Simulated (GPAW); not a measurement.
Two runs on GeS.

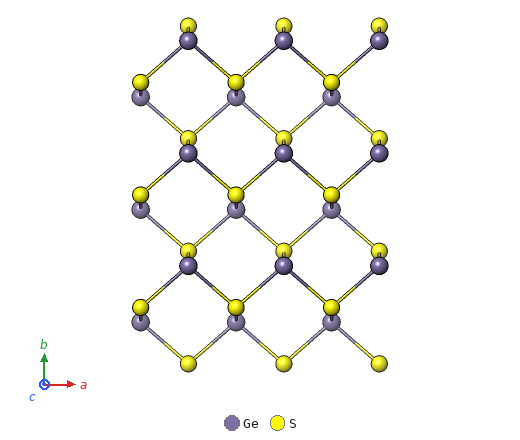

The structure (germanium purple, sulfur yellow). 3×3×1 cells are drawn. Some periodic images of atoms are drawn too.

The cell holds 4 atoms: 2 Ge and 2 S. Cell: a = 3.646 Å, b = 4.299 Å, c = 13.700 Å, α = 90.0°, β = 90.0°, γ = 90.0°. It derives from GeS. Vacuum lies along c.

```
Ge S
1.0
     3.64600    0.00000    0.00000
     0.00000    4.29900    0.00000
     0.00000    0.00000   13.70000
Ge S
2 2
Direct
  0.25000 0.37230 0.40215
  0.75000 0.87230 0.59785
  0.25000 0.50230 0.57612
  0.75000 0.00230 0.42388
```

The first (GPAW, one-shot HSE06 on PBE, PAW, 8×6×1 mesh, static) moved the gap on the mesh from 1.44 eV to 2.14 eV.

Q: What gap does the second give (GPAW, one-shot PBE0 on PBE, PAW, 8×6×1 mesh, static)?

2.83 eV, that is +0.69 eV from the first. A hybrid holds a fixed share of exchange, and no screening is computed.

Wall times in the study that this comes from, which may hold more runs than are used here (GPAW, GeS, 4 atoms, cutoff 450 eV), all on 8 MPI ranks of AMD EPYC 7R43 (Zen 3), shared host:

| run | level | k-mesh | wall time |
| --- | --- | --- | --- |
| SCF | PBE | 10×8×1 | 17 s |
| hybrid levels | HSE06 on PBE | 8×6×1 | 8.4 s |
| hybrid levels | PBE0 on PBE | 8×6×1 | 6.7 s |

Each time is that of one step. Some steps read the files of earlier runs, which need not all be listed here.

[Paths, hosts, dates, memory and timing lines, banners, echoed tables and standing remarks are left out of the program output.]

[Logs are printed without paths, hosts, clocks, repeated set-up lines and the standing remarks that a program may print on its own settings, such as how far it seeks lower states.]

[Runs of the session that timed out or met a known fault of the program may be left out.]

[Hosts, paths, dates, database ids (printed as entryN), source tags and the programs' standing remarks are cut or masked in the printed files.]
